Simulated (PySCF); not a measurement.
**HC≡CCF(CH3)2 (C₅H₇F): NMR shifts at several levels of theory**

How much do the NMR shifts of HC≡CCF(CH3)2 (C₅H₇F) (`C#CC(C)(C)F`) depend on the level of theory, and what does each level cost?

Programs: PySCF 2.14.0, with density-fitted response routines of our own. Each step states its level of theory. These are calculated values for one molecule in the gas phase, unless marked as measured. Atoms are numbered from 0 throughout.

**Measured values to compare with.**

From G. Saielli, R. Bini, A. Bagno, Computational 19F NMR. 2. Organic compounds, RSC Adv. 2014, ESI (exp. from Berger-Braun-Kalinowski 1994 and Everett 1995): 19F shift of F5 against CFCl3 (phase not stated) -129.3 ppm.

The results are compared with them further down.

## 1. Starting geometry

13 atoms, charge 0, multiplicity 1; geometry from: MMFF94s.

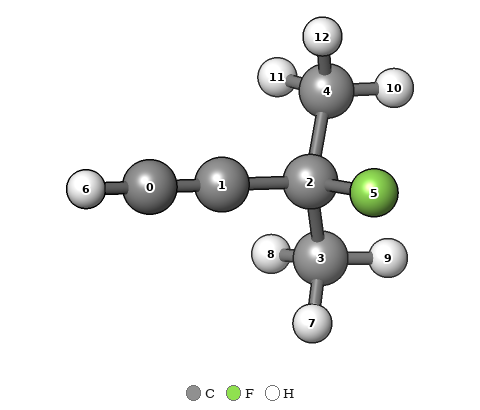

The starting geometry (carbon grey, fluorine green, hydrogen white), atoms numbered.

## 2. Relaxing the molecule at PBE0-D3(BJ)/def2-SVP

What the job is given:

```
{"job": {"xc": "PBE0", "basis": "def2-SVP", "d3": "d3bj", "grid": 1, "kind": "geom"}, "charge": 0, "multiplicity": 1}
C      2.414267     0.692233     0.325814
C      1.232309     0.477413     0.303028
C     -0.217031     0.217890     0.279375
C     -0.822288     0.613674    -1.060416
C     -0.518543    -1.235580     0.617813
F     -0.791728     0.996475     1.241321
H      3.461478     0.888295     0.352318
H     -0.644375     1.674852    -1.269416
H     -0.401521     0.029589    -1.886145
H     -1.908359     0.471200    -1.051137
H     -1.599733    -1.407769     0.654060
H     -0.080706    -1.923596    -0.113598
H     -0.123770    -1.494676     1.606982
```

Output:

```text
step   0  E = -293.96930233  max force = 0.016785
step   1  E = -293.97039255  max force = 0.001791
step   2  E = -293.97043524  max force = 0.000589
step   3  E = -293.97043982  max force = 0.000382
optimisation converged
```

Run time: 17 s. Hardware: 1 thread, shared host.

Relaxation path:

| step | energy from step 0 (eV) | largest force component (eV/Å) |
| --- | --- | --- |
| 0 | 0.0000 | 0.8631 |
| 1 | -0.0297 | 0.0921 |
| 2 | -0.0308 | 0.0303 |
| 3 | -0.0310 | 0.0196 |

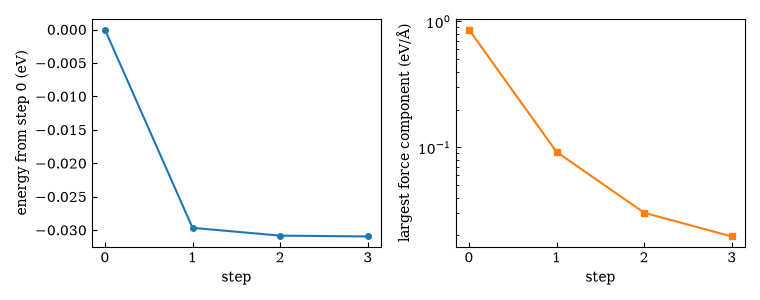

Energy and force, step by step.

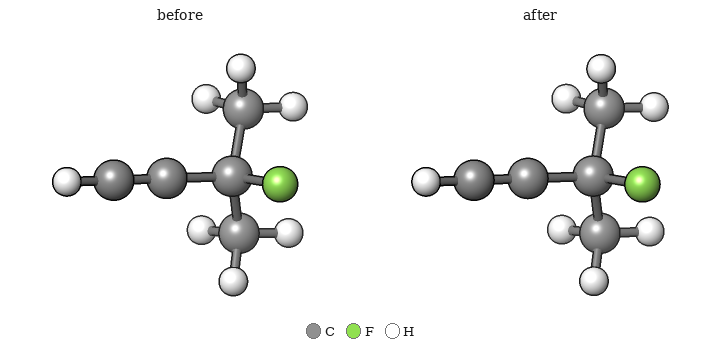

The geometry before (left) and after (right).

Distances of close pairs at the start and the end, largest changes first:

| bond | before (Å) | after (Å) | change (Å) |
| --- | --- | --- | --- |
| C2–F5 | 1.364 | 1.391 | +0.026 |
| C0–H6 | 1.066 | 1.074 | +0.009 |
| C0–C1 | 1.202 | 1.210 | +0.008 |
| C3–H9 | 1.095 | 1.100 | +0.004 |
| C4–H10 | 1.095 | 1.100 | +0.004 |
| C4–H11 | 1.095 | 1.099 | +0.003 |
| C3–H8 | 1.095 | 1.099 | +0.003 |
| C3–H7 | 1.096 | 1.098 | +0.002 |

The final coordinates are the input of the step that follows.

| at the end point | value |
| --- | --- |
| point group (found at 0.08 Å tolerance) | Cs |
| rotational constants (GHz, main isotopes) | 4.849, 2.765, 2.695 |
| dipole moment (D) | 1.83 |

## 3. NMR shieldings: HF/pcSseg-1

What the job is given:

```
{"job": {"kind": "nmr", "xc": "HF", "basis": "pcSseg-1", "pop": false}, "charge": 0, "multiplicity": 1}
C      2.412908     0.679584     0.299276
C      1.220311     0.476372     0.295480
C     -0.227183     0.214250     0.275681
C     -0.828476     0.617434    -1.062076
C     -0.515021    -1.236028     0.632655
F     -0.821883     1.006485     1.251882
H      3.471525     0.863064     0.306060
H     -0.636762     1.681845    -1.253878
H     -0.391366     0.026642    -1.879006
H     -1.915005     0.449478    -1.038313
H     -1.602512    -1.398323     0.649936
H     -0.062087    -1.914875    -0.103221
H     -0.104799    -1.466327     1.625217
```

Method: GIAO HF/pcSseg-1 NMR shielding, non-relativistic, gas phase.

Output:

```text
final grid: 105248 points
cycle   1  E = -292.6316145191  dE =  1.050e+00  |g| = 6.433e-01  |ddm| = 3.079e+00
cycle   2  E = -292.7172021717  dE = -8.559e-02  |g| = 3.742e-01  |ddm| = 7.839e-01
cycle   3  E = -292.7409918362  dE = -2.379e-02  |g| = 7.935e-02  |ddm| = 2.886e-01
cycle   4  E = -292.7427087913  dE = -1.717e-03  |g| = 2.774e-02  |ddm| = 1.360e-01
cycle   5  E = -292.7429008493  dE = -1.921e-04  |g| = 6.835e-03  |ddm| = 3.026e-02
cycle   6  E = -292.7429132559  dE = -1.241e-05  |g| = 1.699e-03  |ddm| = 9.685e-03
cycle   7  E = -292.7429143497  dE = -1.094e-06  |g| = 5.785e-04  |ddm| = 2.797e-03
cycle   8  E = -292.7429144892  dE = -1.395e-07  |g| = 1.308e-04  |ddm| = 1.192e-03
cycle   9  E = -292.7429144991  dE = -9.857e-09  |g| = 3.026e-05  |ddm| = 3.132e-04
cycle  10  E = -292.7429144995  dE = -4.319e-10  |g| = 8.935e-06  |ddm| = 5.929e-05
converged SCF energy = -292.7429144995

GIAO shielding tensors (ppm)
atom      isotropic    diamagn.    paramagn.     s11        s22        s33       span
  0 C      106.407     260.888    -154.481     42.645     49.409    227.167    184.522
  1 C      107.443     268.930    -161.487     -3.798      8.608    317.519    321.317
  2 C      116.396     230.276    -113.879     84.422    102.992    161.776     77.354
  3 C      161.414     246.216     -84.802    144.863    151.818    187.561     42.698
  4 C      161.395     246.222     -84.826    144.845    151.785    187.557     42.712
  5 F      378.645     475.253     -96.607    349.640    386.117    400.179     50.539
  6 H       28.639      31.910      -3.271     23.910     24.029     37.978     14.068
  7 H       29.717      28.672       1.045     25.825     27.866     35.462      9.637
  8 H       30.542      29.224       1.317     27.236     28.349     36.040      8.805
  9 H       30.153      29.571       0.582     26.268     27.976     36.216      9.948
 10 H       30.154      29.574       0.580     26.268     27.975     36.218      9.950
 11 H       30.541      29.227       1.314     27.237     28.349     36.037      8.800
 12 H       29.717      28.677       1.040     25.825     27.867     35.458      9.632
```

It took 4.1 s on 1 thread, shared host.

The references, computed at this level on geometries of the same kind, shield at (ppm): 1H TMS 31.69, 13C TMS 190.8, 19F CFCl3 246.4. Their shielding less the atom's gives the shift. The references are single molecules in the gas phase, so shifts against H2O, NH3, PH3, H3PO4 or CFCl3 are not on the usual liquid scales and can be off by tens of ppm. Atoms listed in one row are averaged.

| atoms | environment | σ (ppm) | δ (ppm) | measured |
| --- | --- | --- | --- | --- |
| C0 | terminal alkyne carbon | 106.4 | 84.4 | – |
| C1 | alkyne carbon | 107.4 | 83.4 | – |
| C2 | propargylic fully substituted sp3 carbon bonded to F | 116.4 | 74.5 | – |
| C3, C4 | methyl carbon | 161.4 | 29.4 | – |
| H6 | hydrogen on a terminal alkyne carbon | 28.64 | 3.05 | – |
| H7, H8, H9, H10, H11, H12 | hydrogen on a methyl carbon | 30.14 | 1.55 | – |
| F5 | fluorine on an sp3 carbon | 378.6 | -132.3 | -129.3 |

Measured values: G. Saielli, R. Bini, A. Bagno, Computational 19F NMR. 2. Organic compounds, RSC Adv. 2014, ESI (exp. from Berger-Braun-Kalinowski 1994 and Everett 1995), against CFCl3.

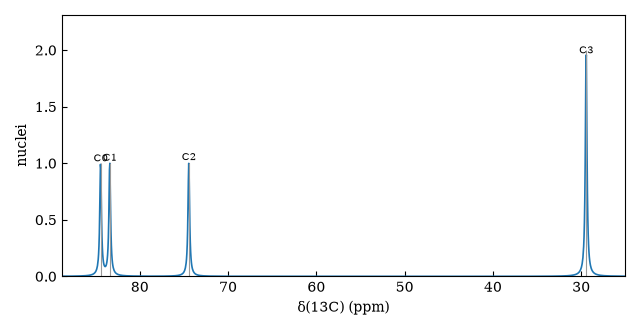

13C lines at the computed shifts, without couplings. Lines are broadened to a width of 0.22 ppm (Lorentzian).

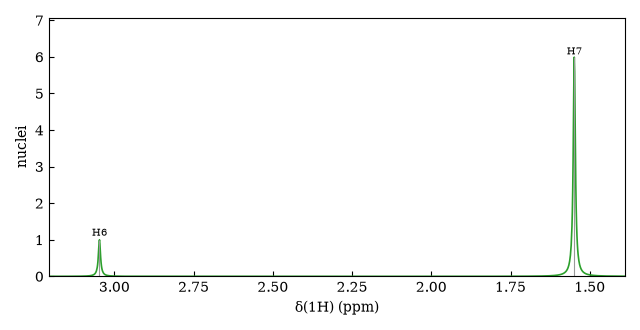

1H lines at the computed shifts, without couplings. Lines are broadened to a width of 0.01 ppm (Lorentzian).

## 4. NMR shieldings: LDA/pcSseg-1

Settings changed since step 3:

```diff
@@ -1,2 +1,2 @@
-{"job": {"kind": "nmr", "xc": "HF", "basis": "pcSseg-1", "pop": false}, "charge": 0, "multiplicity": 1}
+{"job": {"kind": "nmr", "xc": "LDA", "basis": "pcSseg-1", "pop": false}, "charge": 0, "multiplicity": 1}
 C      2.412908     0.679584     0.299276
```

Method: GIAO LDA/pcSseg-1 NMR shielding, non-relativistic, gas phase.

Output:

```text
coarse grid: 10856 points
cycle   1  E = -291.8624215566  dE =  4.560e-01  |g| = 7.055e-01  |ddm| = 3.239e+00
cycle   2  E = -291.7365061442  dE =  1.259e-01  |g| = 1.075e+00  |ddm| = 1.536e+00
cycle   3  E = -291.9695001771  dE = -2.330e-01  |g| = 1.505e-01  |ddm| = 9.400e-01
cycle   4  E = -291.9730746201  dE = -3.574e-03  |g| = 4.629e-02  |ddm| = 1.544e-01
cycle   5  E = -291.9734617489  dE = -3.871e-04  |g| = 1.084e-02  |ddm| = 4.978e-02
cycle   6  E = -291.9734815417  dE = -1.979e-05  |g| = 5.929e-03  |ddm| = 1.422e-02
cycle   7  E = -291.9734868130  dE = -5.271e-06  |g| = 3.934e-03  |ddm| = 5.972e-03
cycle   8  E = -291.9734906844  dE = -3.871e-06  |g| = 1.605e-04  |ddm| = 3.040e-03
final grid: 105248 points
cycle   9  E = -292.0337376480  dE = -4.022e-05  |g| = 5.464e-03  |ddm| = 3.833e-02
cycle  10  E = -292.0337227985  dE =  1.485e-05  |g| = 1.070e-02  |ddm| = 1.308e-02
cycle  11  E = -292.0337435567  dE = -2.076e-05  |g| = 1.010e-03  |ddm| = 8.936e-03
cycle  12  E = -292.0337436928  dE = -1.361e-07  |g| = 5.355e-04  |ddm| = 1.063e-03
cycle  13  E = -292.0337437373  dE = -4.450e-08  |g| = 3.131e-04  |ddm| = 5.145e-04
cycle  14  E = -292.0337437613  dE = -2.401e-08  |g| = 3.078e-05  |ddm| = 2.346e-04
cycle  15  E = -292.0337437615  dE = -2.062e-10  |g| = 1.052e-05  |ddm| = 4.919e-05
converged SCF energy = -292.0337437615

GIAO shielding tensors (ppm)
atom      isotropic    diamagn.    paramagn.     s11        s22        s33       span
  0 C       97.445     259.422    -161.977     30.951     37.161    224.223    193.272
  1 C       86.588     264.623    -178.036    -25.089    -13.652    298.504    323.594
  2 C       88.797     234.486    -145.688     53.547     70.481    142.364     88.817
  3 C      148.428     248.607    -100.179    127.311    135.996    181.977     54.666
  4 C      148.405     248.614    -100.208    127.288    135.955    181.973     54.685
  5 F      321.518     473.074    -151.557    292.435    326.502    345.616     53.180
  6 H       28.588      32.522      -3.934     24.216     24.360     37.187     12.971
  7 H       28.935      28.249       0.686     25.582     27.232     33.991      8.410
  8 H       29.522      28.744       0.777     26.515     27.529     34.522      8.007
  9 H       29.363      28.902       0.460     26.065     27.480     34.543      8.478
 10 H       29.363      28.905       0.458     26.064     27.479     34.545      8.481
 11 H       29.521      28.748       0.774     26.517     27.528     34.519      8.002
 12 H       28.934      28.253       0.680     25.582     27.233     33.986      8.405
```

It took 12 s on 1 thread, shared host.

In short: δ C1 94.1, C2 91.9, C0 83.3, C3 32.3, H6 2.24, H7 1.56 ppm (means over like atoms).

## 5. NMR shieldings: PBE/pcSseg-1

Settings changed since step 4:

```diff
@@ -1,2 +1,2 @@
-{"job": {"kind": "nmr", "xc": "LDA", "basis": "pcSseg-1", "pop": false}, "charge": 0, "multiplicity": 1}
+{"job": {"kind": "nmr", "xc": "PBE", "basis": "pcSseg-1", "pop": false}, "charge": 0, "multiplicity": 1}
 C      2.412908     0.679584     0.299276
```

Level: GIAO PBE/pcSseg-1 NMR shielding, non-relativistic, gas phase.

Output:

```text
coarse grid: 10856 points
cycle   1  E = -293.9603027255  dE =  4.704e-01  |g| = 7.039e-01  |ddm| = 3.206e+00
cycle   2  E = -293.8389031208  dE =  1.214e-01  |g| = 1.077e+00  |ddm| = 1.539e+00
cycle   3  E = -294.0638860081  dE = -2.250e-01  |g| = 1.590e-01  |ddm| = 9.583e-01
cycle   4  E = -294.0680752184  dE = -4.189e-03  |g| = 5.071e-02  |ddm| = 1.647e-01
cycle   5  E = -294.0683161904  dE = -2.410e-04  |g| = 3.582e-02  |ddm| = 5.631e-02
cycle   6  E = -294.0686241740  dE = -3.080e-04  |g| = 8.267e-03  |ddm| = 2.735e-02
cycle   7  E = -294.0686398401  dE = -1.567e-05  |g| = 2.136e-03  |ddm| = 8.266e-03
cycle   8  E = -294.0686409519  dE = -1.112e-06  |g| = 1.699e-04  |ddm| = 2.721e-03
final grid: 105248 points
cycle   9  E = -294.1296710823  dE = -3.280e-05  |g| = 1.372e-02  |ddm| = 4.877e-02
cycle  10  E = -294.1295817758  dE =  8.931e-05  |g| = 2.538e-02  |ddm| = 3.263e-02
cycle  11  E = -294.1297099890  dE = -1.282e-04  |g| = 4.643e-03  |ddm| = 2.196e-02
cycle  12  E = -294.1297140329  dE = -4.044e-06  |g| = 1.808e-03  |ddm| = 3.903e-03
cycle  13  E = -294.1297148262  dE = -7.933e-07  |g| = 3.460e-04  |ddm| = 1.506e-03
cycle  14  E = -294.1297148495  dE = -2.327e-08  |g| = 6.581e-05  |ddm| = 3.037e-04
cycle  15  E = -294.1297148506  dE = -1.099e-09  |g| = 1.419e-05  |ddm| = 9.225e-05
cycle  16  E = -294.1297148506  dE = -4.809e-11  |g| = 2.013e-06  |ddm| = 1.983e-05
converged SCF energy = -294.1297148506

GIAO shielding tensors (ppm)
atom      isotropic    diamagn.    paramagn.     s11        s22        s33       span
  0 C      103.524     256.985    -153.461     38.618     43.960    227.995    189.377
  1 C       92.331     263.014    -170.683    -15.719     -5.182    297.894    313.613
  2 C       91.247     235.389    -144.142     58.281     73.875    141.584     83.303
  3 C      148.401     247.778     -99.377    129.045    136.465    179.694     50.649
  4 C      148.380     247.784     -99.403    129.024    136.428    179.690     50.666
  5 F      323.060     473.344    -150.284    290.644    327.187    351.348     60.704
  6 H       28.951      33.388      -4.437     24.517     24.673     37.662     13.145
  7 H       29.346      28.677       0.669     26.100     27.726     34.213      8.113
  8 H       29.891      29.218       0.673     26.980     27.937     34.756      7.776
  9 H       29.749      29.367       0.382     26.531     27.931     34.785      8.254
 10 H       29.749      29.369       0.380     26.530     27.930     34.787      8.257
 11 H       29.891      29.221       0.669     26.982     27.936     34.753      7.771
 12 H       29.345      28.681       0.664     26.100     27.728     34.208      8.108
```

Wall time 17 s (1 thread, shared host).

This run: δ C2 88.8, C1 87.7, C0 76.5, C3 31.6, H6 2.25, H7 1.54 ppm (means over like atoms).

[end of part 1 of 2]
